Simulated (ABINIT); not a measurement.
**A GW chain in ABINIT: MgO (P6_3/mmc)**

Aim: the G0W0 gap of MgO (P6_3/mmc) on LDA, step by step.

Program: ABINIT 10.8.3. Level of theory: LDA and many-body steps on it, plane waves. Results are calculated unless marked as measured.

### 1. The structure

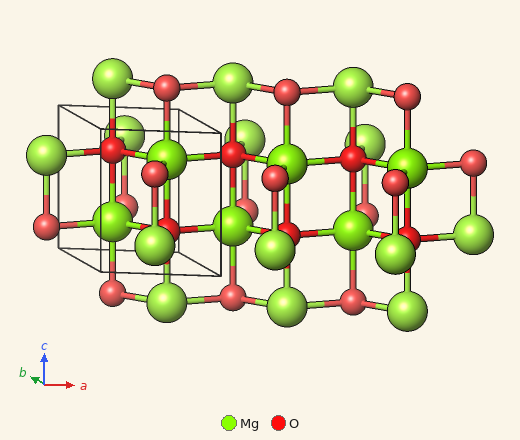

Start, viewed slightly off an axis; magnesium green, oxygen red. 3×1×1 cells are drawn. Some periodic images of atoms are drawn too.

The cell and positions are those that the Materials Project relaxed with its own functionals (PBE, PBE+U or r2SCAN), kept fixed. This is not the form that MgO usually takes at ambient conditions.

### 2. Ground state

This step: ABINIT 10.8.3; DFT, LDA, plane waves, norm-conserving pseudopotentials.

The ground-state density comes first.

File run.abi:

```
acell 3*1.0 Angstrom
rprim 
  3.486377862706 0.000000000024 0.000000000000
  -1.743188931373 3.019291796283 0.000000000000
  0.000000000000 0.000000000000 4.178041220000
ntypat 2
znucl 12 8
natom 4
typat 1 1 2 2
xred 
  0.666666666667 0.333333333333 0.750000000000
  0.333333333333 0.666666666667 0.250000000000
  0.666666666667 0.333333333333 0.250000000000
  0.333333333333 0.666666666667 0.750000000000
pp_dirpath "pseudos"
pseudos "Mg.upf, O.upf"
ecut 38
ngkpt 6 6 6
nshiftk 1
shiftk 0 0 0
kptopt 1
chksymbreak 0
nband 22
occopt 1
tolvrs 1e-10
nstep 60
prtwf 0
indata_prefix "in"
outdata_prefix "out"
tmpdata_prefix "tmp"
```

The run is started by

```sh
OMP_NUM_THREADS=1 mpirun -n 4 abinit run.abi > log
```

Numbers of over 12 decimals in the logs are rounded to 6 here.

Log:

```text
.Version 10.8.3 of ABINIT. v10.8.2 released Aug 2026.

 Symmetries : space group P6_3/m m c (#194); Bravais hP (primitive hexag.)
================================================================================
 Values of the parameters that define the memory need of the present run
     intxc =       0    ionmov =       0      iscf =       7    lmnmax =       5
     lnmax =       5     mgfft =      45  mpssoang =       3    mqgrid =    3001
     natom =       4  nloc_mem =       1    nspden =       1   nspinor =       1
    nsppol =       1      nsym =      24    n1xccc =    2501    ntypat =       2
    occopt =       1   xclevel =       1
-    mband =          22        mffmem =           1         mkmem =           7
       mpw =        3336          nfft =       72000          nkpt =          28
================================================================================
  Rough estimation (10% accuracy) of disk space for files :
================================================================================

--------------------------------------------------------------------------------
------------- Echo of variables that govern the present computation ------------
--------------------------------------------------------------------------------
 -outvars: echo values of preprocessed input variables --------
            acell      1.8897261259E+00  1.8897261259E+00  1.8897261259E+00 Bohr

      chksymbreak           0
             ecut      3.80000000E+01 Hartree
-          fftalg         312

              ixc       -1012
              kpt      0.00000000E+00  0.00000000E+00  0.00000000E+00
                       1.66666667E-01  0.00000000E+00  0.00000000E+00
                       3.33333333E-01  0.00000000E+00  0.00000000E+00
                       5.00000000E-01  0.00000000E+00  0.00000000E+00
                       1.66666667E-01  1.66666667E-01  0.00000000E+00
                       3.33333333E-01  1.66666667E-01  0.00000000E+00
                       3.33333333E-01  3.33333333E-01  0.00000000E+00
                       0.00000000E+00  0.00000000E+00  1.66666667E-01
                       1.66666667E-01  0.00000000E+00  1.66666667E-01
   [... 17 further rows ...]
                       3.33333333E-01  1.66666667E-01  5.00000000E-01
                       3.33333333E-01  3.33333333E-01  5.00000000E-01
         kptrlatt        6    0    0      0    6    0      0    0    6
          kptrlen      3.95297960E+01
P           mkmem           7
            natom           4
            nband          22
            ngfft          40      40      45
             nkpt          28
            nstep          60
             nsym          24
           ntypat           2
              occ      2.000000  2.000000  2.000000  2.000000  2.000000  2.000000
                       2.000000  2.000000  2.000000  2.000000  2.000000  2.000000
                       2.000000  2.000000  2.000000  2.000000  0.000000  0.000000
                       0.000000  0.000000  0.000000  0.000000
            prtwf           0
            rprim      3.4863778627E+00  2.4000000000E-11  0.0000000000E+00
[...]
spgroup         194

           tolvrs      1.00000000E-10

             xred      6.6666666667E-01  3.3333333333E-01  7.5000000000E-01
[...]
znucl       12.00000    8.00000

================================================================================

 chkinp: Checking input parameters for consistency.

================================================================================
== DATASET  1 ==================================================================
-   mpi_nproc: 4, omp_nthreads: 1 (-1 if OMP is not activated)

--- !DatasetInfo
iteration_state: {dtset: 1, }
dimensions: {natom: 4, nkpt: 28, mband: 22, nsppol: 1, nspinor: 1, nspden: 1, mpw: 3336, }
cutoff_energies: {ecut:  38.0, pawecutdg:  -1.0, }
electrons: {nelect:   3.20000000E+01, charge:   0.00000000E+00, occopt:   1.00000000E+00, tsmear:   1.00000000E-02, }

 Real(R)+Recip(G) space primitive vectors, cartesian coordinates (Bohr,Bohr^-1):
 R(1)=  6.5882993  0.0000000  0.0000000  G(1)=  0.1517842  0.0876327  0.0000000
 R(2)= -3.2941497  5.7056346  0.0000000  G(2)=  0.0000000  0.1752653  0.0000000
 R(3)=  0.0000000  0.0000000  7.8953536  G(3)=  0.0000000  0.0000000  0.1266568
 Unit cell volume ucvol=  2.9678973E+02 bohr^3
 Angles (23,13,12)=  9.00000000E+01  9.00000000E+01  1.20000000E+02 degrees

 getcut: wavevector=  0.0000  0.0000  0.0000  ngfft=  40  40  45
         ecut(hartree)=     38.000   => boxcut(ratio)=   2.00828

--- Pseudopotential description ------------------------------------------------
- Mg Generated using ONCVPSP code by D. R. Hamann
- 12.00000  10.00000  180309                  znucl, zion, pspdat
12 -1012 1 -1 1510                            pspcod,pspxc,lmax,lloc,mmax
     nproj     2     2     0
  pspatm : epsatm=    9.23542517
         --- l  ekb(1:nproj) -->
[...]
pspatm: atomic psp has been read  and splines computed

- O Generated using ONCVPSP code by D. R. Hamann
-  8.00000   6.00000  201201                  znucl, zion, pspdat
12 -1012 2 -1 926                             pspcod,pspxc,lmax,lloc,mmax
     nproj     2     2     1
  pspatm : epsatm=    6.27558587
[...]
solver: {iscf: 7, nstep: 60, nline: 4, wfoptalg: 0, }
tolerances: {tolvrs: 1.00E-10, }

     iter   Etot(hartree)      deltaE(h)  residm     vres2
 ETOT  1  -151.49857675018    -1.515E+02 1.060E-01 9.478E+02
 ETOT  2  -151.50180768647    -3.231E-03 5.146E-02 9.898E+02
 ETOT  3  -151.81747876743    -3.157E-01 7.998E-03 1.834E+01
 ETOT  4  -151.82233283943    -4.854E-03 1.937E-03 6.119E-01
 ETOT  5  -151.82248406095    -1.512E-04 2.316E-03 4.100E-02
 ETOT  6  -151.82249328534    -9.224E-06 6.542E-04 8.436E-04
 ETOT  7  -151.82249351366    -2.283E-07 3.566E-04 1.675E-05
 ETOT  8  -151.82249351790    -4.244E-09 2.126E-04 2.890E-08
 ETOT  9  -151.82249351793    -2.015E-11 7.849E-05 1.991E-10
 ETOT 10  -151.82249351792     3.752E-12 1.423E-04 1.047E-12

 At SCF step   10       vres2   =  1.05E-12 < tolvrs=  1.00E-10 =>converged.

 Cartesian components of stress tensor (hartree/bohr^3)
  sigma(1 1)=  1.70735639E-04  sigma(3 2)=  0.00000000E+00
  sigma(2 2)=  1.70735639E-04  sigma(3 1)=  0.00000000E+00
  sigma(3 3)=  1.76788904E-04  sigma(2 1)= -2.97485859E-15

--- !ResultsGS
iteration_state: {dtset: 1, }
comment   : Summary of ground state results
lattice_vectors:
- [  6.5882993,   0.0000000,   0.0000000, ]
- [ -3.2941497,   5.7056346,   0.0000000, ]
- [  0.0000000,   0.0000000,   7.8953536, ]
lattice_lengths: [   6.58830,    6.58830,    7.89535, ]
lattice_angles: [ 90.000,  90.000, 120.000, ] # degrees, (23, 13, 12)
lattice_volume:   2.9678973E+02
convergence: {deltae:  3.752E-12, res2:  1.047E-12, residm:  1.423E-04, diffor: null, }
etotal    :  -1.51822494E+02
entropy   :   0.00000000E+00
fermie    :   1.07305311E-01
cartesian_stress_tensor: # hartree/bohr^3
- [  1.70735639E-04,  -2.97485859E-15,   0.00000000E+00, ]
- [ -2.97485859E-15,   1.70735639E-04,   0.00000000E+00, ]
- [  0.00000000E+00,   0.00000000E+00,   1.76788904E-04, ]
pressure_GPa:  -5.0826E+00
xred      :
- [  6.6667E-01,   3.3333E-01,   7.5000E-01, Mg]
- [  3.3333E-01,   6.6667E-01,   2.5000E-01, Mg]
- [  6.6667E-01,   3.3333E-01,   2.5000E-01,  O]
- [  3.3333E-01,   6.6667E-01,   7.5000E-01,  O]
cartesian_forces: # hartree/bohr
- [ -9.57893217E-31,   6.08343897E-30,  -0.00000000E+00, ]
- [  6.70525252E-30,   4.60866589E-30,  -0.00000000E+00, ]
- [ -6.06665704E-30,   6.08343897E-30,  -0.00000000E+00, ]
- [  3.19297739E-31,  -1.67755438E-29,  -0.00000000E+00, ]
force_length_stats: {min:   6.15839177E-30, max:   1.67785822E-29, mean:   9.91618720E-30, }

 Integrated electronic density in atomic spheres:
 ------------------------------------------------
 Atom  Sphere_radius  Integrated_density
[...]
4        2.00000          6.27526816
================================================================================

 ----iterations are completed or convergence reached----

 Mean square residual over all n,k,spin=   40.189E-08; max=  14.226E-05
 reduced coordinates (array xred) for    4 atoms
       0.666666666667      0.333333333333      0.750000000000
       0.333333333333      0.666666666667      0.250000000000
       0.666666666667      0.333333333333      0.250000000000
       0.333333333333      0.666666666667      0.750000000000
 rms dE/dt=  4.0281E-29; max dE/dt=  1.0939E-28; dE/dt below (all hartree)
    1       0.000000000000     -0.000000000000      0.000000000000
    2      -0.000000000000      0.000000000000      0.000000000000
    3       0.000000000000     -0.000000000000      0.000000000000
    4       0.000000000000      0.000000000000      0.000000000000

 cartesian coordinates (angstrom) at end:
    1      1.743189     1.006431     3.133531
    2     -1.333e-11     2.012861     1.044510
    3      1.743189     1.006431     1.044510
    4     -1.333e-11     2.012861     3.133531

 cartesian forces (hartree/bohr) at end:
    1     -0.000000     0.000000    -0.000000
    2      0.000000     0.000000    -0.000000
    3     -0.000000     0.000000    -0.000000
    4      0.000000    -0.000000    -0.000000
 frms,max,avg= 6.1877526E-30 1.6775544E-29   0.000E+00  0.000E+00  0.000E+00 h/b

 cartesian forces (eV/Angstrom) at end:
    1     -0.000000     0.000000    -0.000000
    2      0.000000     0.000000    -0.000000
    3     -0.000000     0.000000    -0.000000
    4      0.000000    -0.000000    -0.000000
 frms,max,avg= 3.1818703E-28 8.6263315E-28   0.000E+00  0.000E+00  0.000E+00 e/A
 length scales=  1.889726125908  1.889726125908  1.889726125908 bohr
              =  1.000000000000  1.000000000000  1.000000000000 angstroms
 prteigrs : about to open file out_EIG
 Fermi (or HOMO) energy (hartree) =   0.10731   Average Vxc (hartree)=  -0.40101
 Eigenvalues (hartree) for nkpt=  28  k points:
 kpt#   1, nband= 22, wtk=  0.00463, kpt=  0.0000  0.0000  0.0000 (reduced coord)
  -2.51969   -2.51919   -1.32457   -1.32385   -1.32385   -1.32282   -1.32282   -1.32170
  -0.50254   -0.44847   -0.02726    0.04350    0.04350    0.07801    0.07801    0.10731
   0.23102    0.44784    0.55092    0.55979    0.55979    0.67389
 prteigrs : prtvol=0 or 1, do not print more k-points.

--- !EnergyTerms
iteration_state     : {dtset: 1, }
comment             : Components of total free energy in Hartree
kinetic             :  9.02558112140112E+01
hartree             :  4.82316956968538E+01
xc                  : -2.38486793522920E+01
Ewald energy        : -8.55100303193723E+01
psp_core            :  3.34480817719619E+00
local_psp           : -1.42448212667399E+02
non_local_psp       : -4.18478862669187E+01
total_energy        : -1.51822493517921E+02
total_energy_eV     : -4.13130051194410E+03
band_energy         : -2.74012727464358E+01

 Cartesian components of stress tensor (hartree/bohr^3)
  sigma(1 1)=  1.70735639E-04  sigma(3 2)=  0.00000000E+00
  sigma(2 2)=  1.70735639E-04  sigma(3 1)=  0.00000000E+00
  sigma(3 3)=  1.76788904E-04  sigma(2 1)= -2.97485859E-15

-Cartesian components of stress tensor (GPa)         [Pressure= -5.0826E+00 GPa]
- sigma(1 1)=  5.02321592E+00  sigma(3 2)=  0.00000000E+00
- sigma(2 2)=  5.02321592E+00  sigma(3 1)=  0.00000000E+00
- sigma(3 3)=  5.20130913E+00  sigma(2 1)= -8.75233614E-11

== END DATASET(S) ==============================================================
================================================================================

 -outvars: echo values of variables after computation  --------
           etotal     -1.5182249352E+02
            nband          22
             nkpt          28
          spgroup         194
 [... the other variables as echoed above ...]

 Calculation completed.
```

Wall time 20 s (4 MPI ranks of Arm Neoverse V1, shared host); peak memory 0.32 GiB; 78 s of CPU time.

Numbers from this step:

* total energy: -4131.3005 eV
* gap: 3.366 eV
* k of the valence top: 0, 0, 0
* k of the conduction bottom: 0, 0, 0
* least direct gap: 3.366 eV
* pressure: -5.083 GPa

The gap is direct, at Γ.

The cutoff was set for levels, not for stress, so the pressure can be off by some GPa.

[end of part 1 of 3]

[Paths, hosts, dates, memory and timing lines, banners, echoed tables and standing remarks are left out of the program output.]

[Logs are printed without paths, hosts, clocks, repeated set-up lines and the standing remarks that a program may print on its own settings, such as how far it seeks lower states.]

[Runs of the session that timed out or met a known fault of the program may be left out.]

[Hosts, paths, dates, database ids (printed as entryN), source tags and the programs' standing remarks are cut or masked in the printed files.]

[G0W0 gaps are taken among the corrected bands and points alone; a level outside them can change the order at an edge.]

[Where the unnamed code stands beside ABINIT at settings called matched, ABINIT's density can come from a denser mesh and the files from another edition; pairs whose starting gaps differed by over 0.03 eV were left out, so agreement reads better than it is.]
